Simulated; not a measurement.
# How the field shapes the ²⁵Mg line of MgF₂

Sellaite (MgF₂), space group P4₂/mnm, No. 136. The field gradients at the nuclei come from a PBE calculation by the program. ²⁵Mg has spin 5/2. Drawn is its central transition under fast spinning, to second order in the quadrupolar coupling, with 3.2 ppm of broadening; dotted lines mark the isotropic shift.

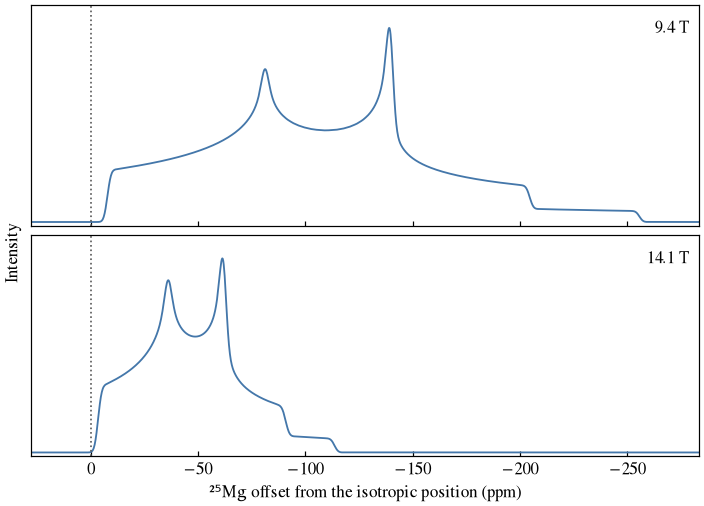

| site | neighbours | atoms in the computed cell | C_Q (MHz) | η |
| --- | --- | --- | --- | --- |
| Mg | six F at 2.02 to 2.02 Å | 2 | 3.13 | 0.53 |

One site gives one such line: its steps and horns come from crystallites in all orientations, not from several sites. The second-order effect pulls the line to the right of its isotropic position, the centre of gravity of Mg by 106.8 ppm at 9.4 T and by 47.4 ppm at 14.1 T. In ppm it falls with the square of the field, so the line also narrows by the same factor, 2.2. Measured: C_Q = 3.51 MHz, against 3.13 MHz here, in “NMR parameters in alkali, alkaline earth and rare earth fluorides from first principle calculations” (2011, arXiv:1105.1645).

Measured cost: 0.98 s on 2 threads of Arm Neoverse V2, shared host (SCF and fields at the nuclei, PBE, MgF2, 6 atoms, k-mesh 4×4×6, cutoff 420 eV).
